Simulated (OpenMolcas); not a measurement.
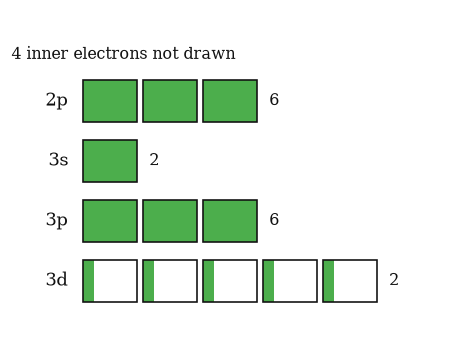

The outer shells of the leading configuration of the lowest level: a box for each of the 2l + 1 orbitals, shaded by the share of the shell that is filled, with the electron count at the right.

Multiconfigurational calculation for Cr⁴⁺

- system: Cr⁴⁺, among 4 point charges of −1 e at 1.72 Å, square (D4h), whose field is part of the energies.
- method: state-averaged SS-CASPT2, IPEA shift 0.25, imaginary shift 0.1 hartree, closed shells 3s 3p correlated, active space 2 electrons in the shell 3d, basis ANO-RCC-VDZP, DKH2 scalar Hamiltonian, spin-orbit coupling by RASSI with atomic mean-field integrals (OpenMolcas)

## Results in brief

- outcome: converged
- energy of the lowest spin-free term: −1051.16836 hartree
- energy of the lowest spin-orbit level: −1051.16968 hartree
- CASPT2 correlation energy: −0.2284 hartree
- largest spread among components of a term: 0.0 cm⁻¹
- lowest reference weight: 0.956
- hardware: 1 thread of Arm Neoverse V1, 24 GiB of memory available, shared host
- wall time: 1.6 s

## Remarks

Caveats: point charges lack covalency, field too small at true ligand charges.

## Input file
```
&GATEWAY
Coord
1

Cr 0.0 0.0 0.0
Basis=ANO-RCC-VDZP
Group=XYZ
NoMove
AngMom=0.0 0.0 0.0
AMFI
XField
2 Angstrom 0
1.720000 0.000000 0.000000 -1.000000
0.000000 1.720000 0.000000 -1.000000
&SEWARD
&RASSCF
FileOrb=start.orb
Symmetry=1
Spin=3
nActEl=2 0 0
Inactive=3 6
Ras2=5 0
CIRoot=10 10 1
SDav=10
CIMx=300
Iter=120 100
PrWF=0.3
OrbListing=Nothing
MaxOrb=0
>>> COPY $Project.JobIph JOB001
&RASSCF
FileOrb=start.orb
Symmetry=1
Spin=1
nActEl=2 0 0
Inactive=3 6
Ras2=5 0
CIRoot=15 15 1
SDav=15
CIMx=300
Iter=120 100
PrWF=0.3
OrbListing=Nothing
MaxOrb=0
>>> COPY $Project.JobIph JOB002
&RASSI
NrOfJobIphs=2 10 15
1 2 3 4 5 6 7 8 9 10
1 2 3 4 5 6 7 8 9 10 11 12 13 14 15
IphNames
JOB001
JOB002
EJob
SpinOrbit
DIPRint=1.0
SOCoupling=1000.0
Subsets=2
Property=9
'ANGMOM' 1 'ANGMOM' 2 'ANGMOM' 3 'MLTPL  1' 1 'MLTPL  1' 2 'MLTPL  1' 3
'AMFI' 1 'AMFI' 2 'AMFI' 3
SOProperty=3
'ANGMOM' 1 'ANGMOM' 2 'ANGMOM' 3
>>> COPY JOB001 $Project.JobIph
&CASPT2
Multistate=10 1 2 3 4 5 6 7 8 9 10
NoMult
Frozen=2 3
IPEA=0.25
Imaginary=0.1
MaxIter=60
WThr=0.0 0.3 0.05
PrWF=0.5
NoMix
>>> COPY JOB002 $Project.JobIph
&CASPT2
Multistate=15 1 2 3 4 5 6 7 8 9 10 11 12 13 14 15
NoMult
Frozen=2 3
IPEA=0.25
Imaginary=0.1
MaxIter=60
WThr=0.0 0.3 0.05
PrWF=0.5
NoMix
```

The file start.orb holds starting orbitals from an earlier step. A driver script formed the levels outside the program, from RASSI's spin-orbit matrix and the CASPT2 energies (for multi-state variants, the effective Hamiltonian), averaged over the components of each term or state. The log and the time are those of the CASPT2 step.

Launched with:
```bash
OMP_NUM_THREADS=1 MOLCAS_MEM=1689 MOLCAS_PROJECT=a pymolcas a.inp > a.log  # once for each step of the input, in one work folder
```

## Log (extracts)
```
--- CASPT2 ---
Orbital specifications:
      -----------------------

      Symmetry species                           1   2
                                                ag  au
      Frozen orbitals                            2   3
      Inactive orbitals                          1   3
      Active orbitals                            5   0
      Secondary orbitals                         7  13
      Deleted orbitals                           0   0
      Number of basis functions                 15  19
Type of calculation                        SS-CASPT2
      Fock operator                              state-specific
      IPEA shift                                 0.25
      Real shift                                 0.00
      Imaginary shift                            0.10
      The input orbitals will be transformed to quasi-canonical
Reference energy:       -1050.9399266902
      E2 (Non-variational):      -0.2283679409
      Shift correction:          -0.0000624082
      E2 (Variational):          -0.2284303490
      Total energy:           -1051.1683570392
      Residual norm:              0.0000000900
      Reference weight:           0.96491
      Contributions to the CASPT2 correlation energy
      Active & Virtual Only:         -0.0034026266
      One Inactive Excited:          -0.0771557641
      Two Inactive Excited:          -0.1478095502
Reference energy:       -1050.9353690619
      E2 (Non-variational):      -0.2284258819
      Shift correction:          -0.0000627015
      E2 (Variational):          -0.2284885834
      Total energy:           -1051.1638576453
      Residual norm:              0.0000001409
      Reference weight:           0.96486
      Contributions to the CASPT2 correlation energy
      Active & Virtual Only:         -0.0034736087
      One Inactive Excited:          -0.0771269361
      Two Inactive Excited:          -0.1478253371
::    CASPT2 Root  1     Total energy:  -1051.16835704
::    CASPT2 Root  2     Total energy:  -1051.16385765
::    CASPT2 Root  3     Total energy:  -1051.16385764
::    CASPT2 Root  4     Total energy:  -1051.15435390
::    CASPT2 Root  5     Total energy:  -1051.14637800
::    CASPT2 Root  6     Total energy:  -1051.14637800
::    CASPT2 Root  7     Total energy:  -1051.13950902
::    CASPT2 Root  8     Total energy:  -1051.08964357
::    CASPT2 Root  9     Total energy:  -1051.08964357
::    CASPT2 Root 10     Total energy:  -1051.04430439
--- CASPT2 ---
Orbital specifications:
      -----------------------

      Symmetry species                           1   2
                                                ag  au
      Frozen orbitals                            2   3
      Inactive orbitals                          1   3
      Active orbitals                            5   0
      Secondary orbitals                         7  13
      Deleted orbitals                           0   0
      Number of basis functions                 15  19
Type of calculation                        SS-CASPT2
      Fock operator                              state-specific
      IPEA shift                                 0.25
      Real shift                                 0.00
      Imaginary shift                            0.10
      The input orbitals will be transformed to quasi-canonical
Reference energy:       -1050.8651597432
      E2 (Non-variational):      -0.2414149964
      Shift correction:          -0.0000730558
      E2 (Variational):          -0.2414880522
      Total energy:           -1051.1066477954
      Residual norm:              0.0000001446
      Reference weight:           0.96153
      Contributions to the CASPT2 correlation energy
      Active & Virtual Only:         -0.0079111389
      One Inactive Excited:          -0.0777315592
      Two Inactive Excited:          -0.1557722983
Reference energy:       -1050.8616730922
      E2 (Non-variational):      -0.2397373842
      Shift correction:          -0.0000706754
      E2 (Variational):          -0.2398080597
      Total energy:           -1051.1014811518
      Residual norm:              0.0000001018
      Reference weight:           0.96213
      Contributions to the CASPT2 correlation energy
      Active & Virtual Only:         -0.0073924574
      One Inactive Excited:          -0.0779167114
      Two Inactive Excited:          -0.1544282154
::    CASPT2 Root  1     Total energy:  -1051.10664780
::    CASPT2 Root  2     Total energy:  -1051.10148115
::    CASPT2 Root  3     Total energy:  -1051.09980455
::    CASPT2 Root  4     Total energy:  -1051.09980455
::    CASPT2 Root  5     Total energy:  -1051.09397125
::    CASPT2 Root  6     Total energy:  -1051.07168818
::    CASPT2 Root  7     Total energy:  -1051.06778369
::    CASPT2 Root  8     Total energy:  -1051.06778369
::    CASPT2 Root  9     Total energy:  -1051.06262430
::    CASPT2 Root 10     Total energy:  -1051.04937747
::    CASPT2 Root 11     Total energy:  -1051.03933102
::    CASPT2 Root 12     Total energy:  -1051.03933107
::    CASPT2 Root 13     Total energy:  -1051.00408229
::    CASPT2 Root 14     Total energy:  -1051.00470088
::    CASPT2 Root 15     Total energy:  -1050.90272923
```

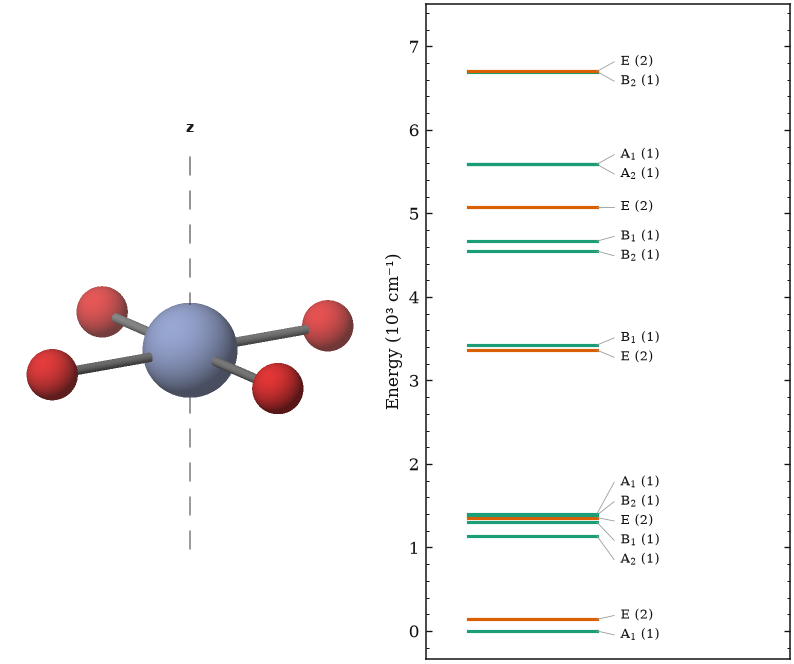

Cr⁴⁺ (3d²) among 4 point charges of −1 e at 1.72 Å, arranged as: square (D4h), with its levels. Labels give the representation in O, Td, D4 or D3 as the site allows (double group for half-integer spin) where it could be assigned and, in brackets, the degeneracy; spin-free states, where drawn, share the zero of the spin-orbit levels. The ground level is A₁, non-degenerate, 100 % from states of spin multiplicity 3. The next level lies at 140 cm⁻¹ (E).
